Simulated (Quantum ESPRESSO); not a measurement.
# Cr2HgS4: parallel and opposed starts

Does Cr2HgS4 prefer parallel or opposed moments?

Main program and level: Quantum ESPRESSO 7.5; PBE with U = 3.5 eV on Cr d (ortho-atomic projectors); plane waves with GBRV 1.5 PBE potentials, no spin-orbit coupling.

## (1) Starting point

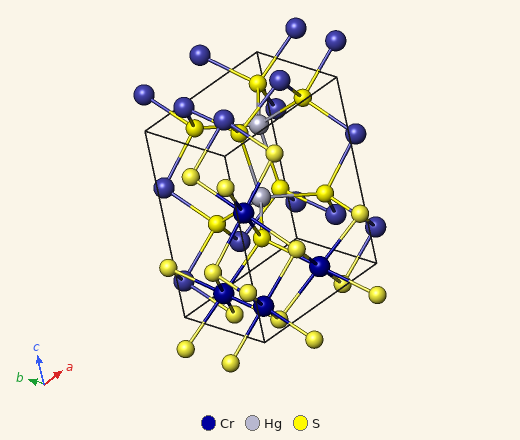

The starting structure, seen slightly off an axis (chromium blue, mercury light grey, sulfur yellow). Some periodic images of atoms are drawn too.

The cell comes from Materials Project 2023-11-01, a database of computed structures, and need not be the stable phase.

## (2) Run 1, typed as ferro ++++

The signs are those of the starting moments on the seeded atoms, the atoms that are given a moment.

Input file pw.in:

```
&CONTROL
  calculation = 'scf'
  prefix = 'pwscf'
  outdir = './tmp'
  pseudo_dir = './pseudo'
  disk_io = 'nowf'
  tprnfor = .true.
  tstress = .true.
/
&SYSTEM
  ibrav = 0
  celldm(1) = 8
  nat = 14
  ntyp = 3
  ecutwfc = 40
  ecutrho = 280
  nbnd = 88
  occupations = 'smearing'
  smearing = 'fd'
  degauss = 0.00734986
  nspin = 2
  starting_magnetization(1) = 0.2143
  starting_magnetization(2) = 0
  starting_magnetization(3) = 0
/
&ELECTRONS
  conv_thr = 2.8d-08
  electron_maxstep = 150
  mixing_beta = 0.3
/
ATOMIC_SPECIES
Cr     51.9961 cr_pbe_v1.5.uspp.F.UPF
Hg    200.5920 hg_pbe_v1.uspp.F.UPF
S      32.0600 s_pbe_v1.4.uspp.F.UPF
CELL_PARAMETERS alat
   0.0000000000000    1.2165691978712    1.2165691978712
   1.2165691978712    0.0000000000000    1.2165691978712
   1.2165691978712    1.2165691978712    0.0000000000000
ATOMIC_POSITIONS crystal
Cr      0.1250000000    0.1250000000    0.1250000000
Cr      0.6250000000    0.1250000000    0.1250000000
Cr      0.1250000000    0.1250000000    0.6250000000
Cr      0.1250000000    0.6250000000    0.1250000000
Hg      0.5000000000    0.5000000000    0.5000000000
Hg      0.7500000000    0.7500000000    0.7500000000
S       0.8909255100    0.3272234700    0.8909255100
S       0.3590744900    0.3590744900    0.9227765300
S       0.3590744900    0.3590744900    0.3590744900
S       0.9227765300    0.3590744900    0.3590744900
S       0.8909255100    0.8909255100    0.8909255100
S       0.3272234700    0.8909255100    0.8909255100
S       0.3590744900    0.9227765300    0.3590744900
S       0.8909255100    0.8909255100    0.3272234700
K_POINTS automatic
6 6 6 0 0 0
HUBBARD {ortho-atomic}
U Cr-3d 3.5000
```

Launch:

```
> OMP_NUM_THREADS=1 mpirun -n 4 pw.x -nk 4 -in pw.in > pw.out
```

What it wrote:

```text
Program PWSCF v.7.5 starts

     Message from routine setup:
     using ibrav=0 with symmetry is DISCOURAGED, use correct ibrav instead

     K-points division:     npool     =       4
     Subspace diagonalization in iterative solution of the eigenvalue problem:

     G-vector sticks info
     --------------------
     sticks:   dense  smooth     PW     G-vecs:    dense   smooth      PW
     Sum        3643    2077    583               145631    62847    9409

     Using Slab Decomposition

     bravais-lattice index     =            0
     lattice parameter (alat)  =       8.0000  a.u.
     unit-cell volume          =    1843.7855 (a.u.)^3
     number of atoms/cell      =           14
     number of atomic types    =            3
     number of electrons       =       128.00
     number of Kohn-Sham states=           88
     kinetic-energy cutoff     =      40.0000  Ry
     charge density cutoff     =     280.0000  Ry
     scf convergence threshold =      2.8E-08
     mixing beta               =       0.3000
     number of iterations used =            8  plain     mixing
     Exchange-correlation=  SLA  PW   PBX  PBC
                           (   1   4   3   4   0   0   0)
     Hubbard projectors: ortho-atomic
     Hubbard parameters of DFT+U (Dudarev formulation) in eV:
     U(Cr-3d) =  3.5000

     Internal variables: lda_plus_u =T, lda_plus_u_kind = 0

     Internal variables: orbital_resolved =F, hub_pot_fix =F, apply_U = F

     celldm(1)=   8.000000  celldm(2)=   0.000000  celldm(3)=   0.000000
     celldm(4)=   0.000000  celldm(5)=   0.000000  celldm(6)=   0.000000

     crystal axes: (cart. coord. in units of alat)
               a(1) = (   0.000000   1.216569   1.216569 )
               a(2) = (   1.216569   0.000000   1.216569 )
               a(3) = (   1.216569   1.216569   0.000000 )

     reciprocal axes: (cart. coord. in units 2 pi/alat)
               b(1) = ( -0.410992  0.410992  0.410992 )
               b(2) = (  0.410992 -0.410992  0.410992 )
               b(3) = (  0.410992  0.410992 -0.410992 )

     PseudoPot. # 1 for Cr read from file:
     cr_pbe_v1.5.uspp.F.UPF
     Pseudo is Ultrasoft + core correction, Zval = 14.0
     Generated by new atomic code, or converted to UPF format
     Using radial grid of  857 points,  6 beta functions with:
                l(1) =   0
                l(2) =   0
                l(3) =   1
                l(4) =   1
                l(5) =   2
                l(6) =   2
     Q(r) pseudized with  8 coefficients,  rinner =    0.950   0.950   0.950
                                                       0.950   0.950

     PseudoPot. # 2 for Hg read from file:
     hg_pbe_v1.uspp.F.UPF
     Pseudo is Ultrasoft + core correction, Zval = 12.0
     Generated by new atomic code, or converted to UPF format
     Using radial grid of  985 points,  6 beta functions with:
                l(1) =   0
                l(2) =   0
                l(3) =   1
                l(4) =   1
                l(5) =   2
                l(6) =   2
     Q(r) pseudized with  8 coefficients,  rinner =    2.000   2.000   2.000
                                                       2.000   2.000

     PseudoPot. # 3 for S  read from file:
     s_pbe_v1.4.uspp.F.UPF
     Pseudo is Ultrasoft + core correction, Zval =  6.0
     Generated by new atomic code, or converted to UPF format
     Using radial grid of  907 points,  6 beta functions with:
                l(1) =   0
                l(2) =   0
                l(3) =   1
                l(4) =   1
                l(5) =   2
                l(6) =   2
     Q(r) pseudized with  8 coefficients,  rinner =    1.300   1.300   1.300
                                                       1.300   1.300

     atomic species   valence    mass     pseudopotential
     Cr               14.00    51.99610     Cr( 1.00)
     Hg               12.00   200.59200     Hg( 1.00)
     S                 6.00    32.06000     S ( 1.00)

     Starting magnetic structure
     atomic species   magnetization
     Cr              0.214
     Hg              0.000
     S               0.000

     48 Sym. Ops., with inversion, found (24 have fractional translation)

   Cartesian axes

     site n.     atom                  positions (alat units)
         1        Cr     tau(   1) = (   0.3041423   0.3041423   0.3041423  )
         2        Cr     tau(   2) = (   0.3041423   0.9124269   0.9124269  )
         3        Cr     tau(   3) = (   0.9124269   0.9124269   0.3041423  )
         4        Cr     tau(   4) = (   0.9124269   0.3041423   0.9124269  )
         5        Hg     tau(   5) = (   1.2165692   1.2165692   1.2165692  )
         6        Hg     tau(   6) = (   1.8248538   1.8248538   1.8248538  )
         7        S      tau(   7) = (   1.4819625   2.1677451   1.4819625  )
         8        S      tau(   8) = (   1.5594605   1.5594605   0.8736779  )
         9        S      tau(   9) = (   0.8736779   0.8736779   0.8736779  )
        10        S      tau(  10) = (   0.8736779   1.5594605   1.5594605  )
        11        S      tau(  11) = (   2.1677451   2.1677451   2.1677451  )
        12        S      tau(  12) = (   2.1677451   1.4819625   1.4819625  )
        13        S      tau(  13) = (   1.5594605   0.8736779   1.5594605  )
        14        S      tau(  14) = (   1.4819625   1.4819625   2.1677451  )

     number of k points=    16  Fermi-Dirac smearing, width (Ry)=  0.0073
                       cart. coord. in units 2pi/alat
        k(    1) = (   0.0000000   0.0000000   0.0000000), wk =   0.0046296
        k(    2) = (   0.0684986   0.0684986  -0.0684986), wk =   0.0370370
        k(    3) = (   0.1369973   0.1369973  -0.1369973), wk =   0.0370370
        k(    4) = (  -0.2054959  -0.2054959   0.2054959), wk =   0.0185185
        k(    5) = (   0.1369973   0.0000000  -0.0000000), wk =   0.0277778
        [... 11 further k-points ...]

     Dense  grid:   145631 G-vectors     FFT dimensions: (  80,  80,  80)

     Smooth grid:    62847 G-vectors     FFT dimensions: (  60,  60,  60)

     Check: negative core charge=   -0.000003
     Generating pointlists ...
     new r_m :   0.2360 (alat units)  1.8881 (a.u.) for type    1
     new r_m :   0.2450 (alat units)  1.9599 (a.u.) for type    2
     new r_m :   0.2360 (alat units)  1.8881 (a.u.) for type    3

     Initial potential from superposition of free atoms

     starting charge     123.9995, renormalised to     128.0000

     negative rho (up, down):  2.893E-03 1.866E-03

     STARTING HUBBARD OCCUPATIONS:

[...]
------------------------ ATOM    1 ------------------------
     Tr[ns(  1)] (up, down, total) =   4.23468  0.52369  4.75836
     Atomic magnetic moment for atom   1 =   3.71099
     [... lines left out ...]
     ------------------------ ATOM    2 ------------------------
     Tr[ns(  2)] (up, down, total) =   4.23468  0.52369  4.75836
     Atomic magnetic moment for atom   2 =   3.71099
     [... lines left out ...]
     ------------------------ ATOM    3 ------------------------
     Tr[ns(  3)] (up, down, total) =   4.23468  0.52369  4.75836
     Atomic magnetic moment for atom   3 =   3.71099
     [... lines left out ...]
     ------------------------ ATOM    4 ------------------------
     Tr[ns(  4)] (up, down, total) =   4.23468  0.52369  4.75836
     Atomic magnetic moment for atom   4 =   3.71099
     [... lines left out ...]
     Number of occupied Hubbard levels =   19.0335

     negative rho (up, down):  1.419E-03 2.956E-03

     total energy              =   -1107.13538703 Ry
     estimated scf accuracy    <       9.32241743 Ry

     total magnetization       =    12.89 Bohr mag/cell
     absolute magnetization    =    16.76 Bohr mag/cell

     iteration #  2     ecut=    40.00 Ry     beta= 0.30
     Davidson diagonalization with overlap
     ethr =  7.28E-03,  avg # of iterations =  2.4

     negative rho (up, down):  1.173E-03 3.483E-03

     total energy              =   -1109.86976778 Ry
     estimated scf accuracy    <       3.86141777 Ry

     total magnetization       =    11.88 Bohr mag/cell
     absolute magnetization    =    13.54 Bohr mag/cell

     iteration #  3     ecut=    40.00 Ry     beta= 0.30
     Davidson diagonalization with overlap
     ethr =  3.02E-03,  avg # of iterations =  1.8

     negative rho (up, down):  5.089E-04 3.988E-03

     total energy              =   -1110.28338754 Ry
     estimated scf accuracy    <       0.22810581 Ry

     total magnetization       =    12.01 Bohr mag/cell
     absolute magnetization    =    15.36 Bohr mag/cell

     [... further iterations left out ...]

     iteration # 12     ecut=    40.00 Ry     beta= 0.30
     Davidson diagonalization with overlap
     ethr =  5.14E-09,  avg # of iterations =  3.2

     negative rho (up, down):  0.000E+00 1.964E-02

     total energy              =   -1110.36402558 Ry
     estimated scf accuracy    <       0.00000124 Ry

     total magnetization       =    12.00 Bohr mag/cell
     absolute magnetization    =    15.10 Bohr mag/cell

     iteration # 13     ecut=    40.00 Ry     beta= 0.30
     Davidson diagonalization with overlap
     ethr =  9.67E-10,  avg # of iterations =  4.4

     negative rho (up, down):  0.000E+00 1.964E-02

     total energy              =   -1110.36402705 Ry
     estimated scf accuracy    <       0.00000045 Ry

     total magnetization       =    12.00 Bohr mag/cell
     absolute magnetization    =    15.09 Bohr mag/cell

     iteration # 14     ecut=    40.00 Ry     beta= 0.30
     Davidson diagonalization with overlap
     ethr =  3.55E-10,  avg # of iterations =  2.0

     negative rho (up, down):  0.000E+00 1.965E-02

     total energy              =   -1110.36402733 Ry
     estimated scf accuracy    <       0.00000007 Ry

     total magnetization       =    12.00 Bohr mag/cell
     absolute magnetization    =    15.09 Bohr mag/cell

     iteration # 15     ecut=    40.00 Ry     beta= 0.30
     Davidson diagonalization with overlap
     ethr =  5.72E-11,  avg # of iterations =  3.7

     negative rho (up, down):  0.000E+00 1.965E-02

     Magnetic moment per site  (integrated on atomic sphere of radius R)
     atom   1 (R=0.236)  charge= 11.8824  magn=  2.9745
     atom   2 (R=0.236)  charge= 11.8824  magn=  2.9745
     atom   3 (R=0.236)  charge= 11.8824  magn=  2.9745
     atom   4 (R=0.236)  charge= 11.8824  magn=  2.9745
     atom   5 (R=0.245)  charge=  9.1479  magn= -0.0081
     atom   6 (R=0.245)  charge=  9.1479  magn= -0.0081
     atom   7 (R=0.236)  charge=  4.1913  magn= -0.1428
     atom   8 (R=0.236)  charge=  4.1913  magn= -0.1428
     atom   9 (R=0.236)  charge=  4.1913  magn= -0.1428
     atom  10 (R=0.236)  charge=  4.1913  magn= -0.1428
     atom  11 (R=0.236)  charge=  4.1913  magn= -0.1428
     atom  12 (R=0.236)  charge=  4.1913  magn= -0.1428
     atom  13 (R=0.236)  charge=  4.1913  magn= -0.1428
     atom  14 (R=0.236)  charge=  4.1913  magn= -0.1428

     End of self-consistent calculation

     =================== HUBBARD OCCUPATIONS ===================
     ------------------------ ATOM    1 ------------------------
     Tr[ns(  1)] (up, down, total) =   3.85583  0.50412  4.35995
     Atomic magnetic moment for atom   1 =   3.35172
     [... lines left out ...]
     ------------------------ ATOM    2 ------------------------
     Tr[ns(  2)] (up, down, total) =   3.85583  0.50412  4.35995
     Atomic magnetic moment for atom   2 =   3.35172
     [... lines left out ...]
     ------------------------ ATOM    3 ------------------------
     Tr[ns(  3)] (up, down, total) =   3.85583  0.50412  4.35995
     Atomic magnetic moment for atom   3 =   3.35172
     [... lines left out ...]
     ------------------------ ATOM    4 ------------------------
     Tr[ns(  4)] (up, down, total) =   3.85583  0.50412  4.35995
     Atomic magnetic moment for atom   4 =   3.35172
     [... lines left out ...]
     Number of occupied Hubbard levels =   17.4398

     [... lines left out ...]
     the Fermi energy is     8.5314 ev

!    total energy              =   -1110.36402760 Ry
     estimated scf accuracy    <          5.1E-09 Ry
     smearing contrib. (-TS)   =      -0.00030343 Ry
     internal energy E=F+TS    =   -1110.36372417 Ry

     The total energy is F=E-TS. E is the sum of the following terms:
     one-electron contribution =    -539.89477675 Ry
     hartree contribution      =     330.18399736 Ry
     xc contribution           =    -236.24742330 Ry
     ewald contribution        =    -664.91330138 Ry
     Hubbard energy            =       0.50777989 Ry

     total magnetization       =    12.00 Bohr mag/cell
     absolute magnetization    =    15.09 Bohr mag/cell

     convergence has been achieved in  15 iterations

     negative rho (up, down):  0.000E+00 1.965E-02

     Forces acting on atoms (cartesian axes, Ry/au):

     atom    1 type  1   force =     0.00000000   -0.00000000   -0.00000000
     atom    2 type  1   force =     0.00000000   -0.00000000   -0.00000000
     atom    3 type  1   force =     0.00000000    0.00000000   -0.00000000
     atom    4 type  1   force =    -0.00000000    0.00000000   -0.00000000
     atom    5 type  2   force =     0.00000000   -0.00000000   -0.00000000
     atom    6 type  2   force =    -0.00000000    0.00000000   -0.00000000
     atom    7 type  3   force =     0.00313913   -0.00313913    0.00313913
     atom    8 type  3   force =    -0.00313913   -0.00313913    0.00313913
     atom    9 type  3   force =     0.00313913    0.00313913    0.00313913
     atom   10 type  3   force =     0.00313913   -0.00313913   -0.00313913
     atom   11 type  3   force =    -0.00313913   -0.00313913   -0.00313913
     atom   12 type  3   force =    -0.00313913    0.00313913    0.00313913
     atom   13 type  3   force =    -0.00313913    0.00313913   -0.00313913
     atom   14 type  3   force =     0.00313913    0.00313913   -0.00313913

     Total force =     0.015379     Total SCF correction =     0.000169

     Computing stress (Cartesian axis) and pressure

     negative rho (up, down):  0.000E+00 1.965E-02
          total   stress  (Ry/bohr**3)                   (kbar)     P=       35.16
   0.00023901   0.00000000  -0.00000000           35.16        0.00       -0.00
   0.00000000   0.00023901  -0.00000000            0.00       35.16       -0.00
  -0.00000000  -0.00000000   0.00023901           -0.00       -0.00       35.16

=------------------------------------------------------------------------------=
   JOB DONE.
=------------------------------------------------------------------------------=
```

Elapsed: 8.2 min, on 4 MPI ranks of Intel Xeon at 2.70GHz, shared host; peak memory 1.7 GiB.

Spin moment in the atom's sphere by atom:

```
atom  spin moment in the atom's sphere (μB)
 Cr1                                   2.97
 Cr2                                   2.97
 Cr3                                   2.97
 Cr4                                   2.97
 Hg5                                  -0.01
 Hg6                                  -0.01
  S7                                  -0.14
  S8                                  -0.14
  S9                                  -0.14
 S10                                  -0.14
 S11                                  -0.14
 S12                                  -0.14
 S13                                  -0.14
 S14                                  -0.14
```

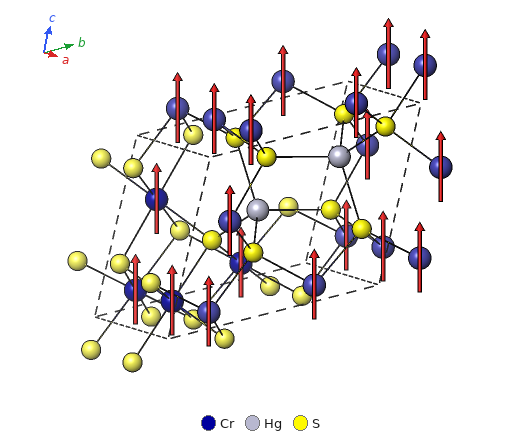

Spin moment in the atom's sphere as arrows, the longest 2.97 μB. Up and down stand for the sign. Arrows give size and sign along the axis of quantisation, drawn up and down the page. Some periodic images of atoms are drawn too.

Numbers from this step:

```yaml
smearing_term_ts: 0.004128 eV
pressure: 3.516 GPa
magnetization: 12.00 μB
absolute_magnetization: 15.09 μB
final_state: ferromagnetic
```

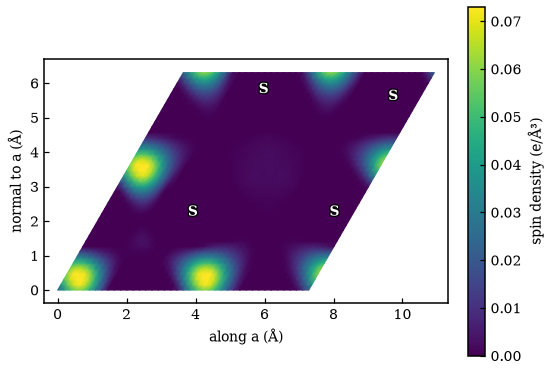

Spin density in the ac plane at fractional y = 0.327, with atoms of S within 0.2 Å of it.

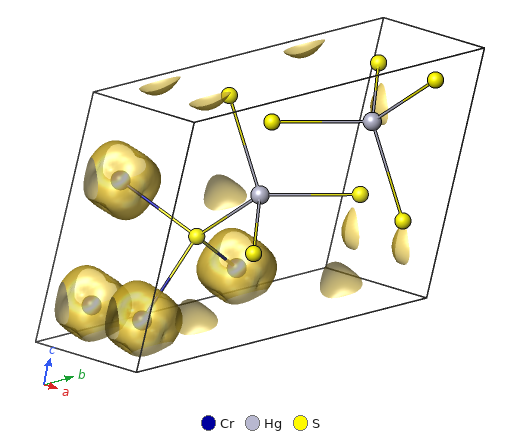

Surface of spin density = 0.21 e/Å³, which holds about 70 % of the integral of its size. Bonds to atoms that aren't drawn are left out.

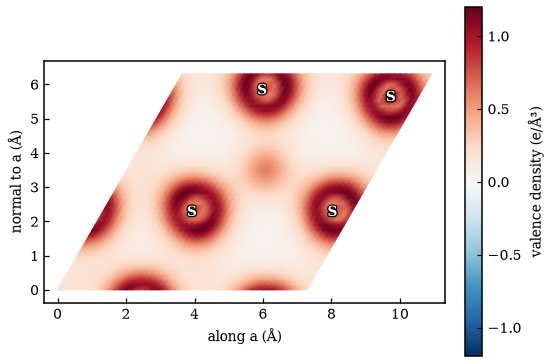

Valence density in the ac plane at fractional y = 0.327, with atoms of S within 0.2 Å of it. It is the smooth field of the valence electrons, not physical close to the nuclei.

[end of part 1 of 2]

[Logs and program files are shortened in this print: banners, set-up blocks, solver, clock and traceback lines can be left out without a mark of their own.]

[Logs are printed without paths, hosts, clocks, repeated set-up lines and the standing remarks that a program may print on its own settings, such as how far it seeks lower states.]

[Hosts, paths, dates, database ids (printed as entryN), source tags and the programs' standing remarks are cut or masked in the printed files.]

[Where a cell is said to come from a database of computed structures, the database is the Materials Project.]
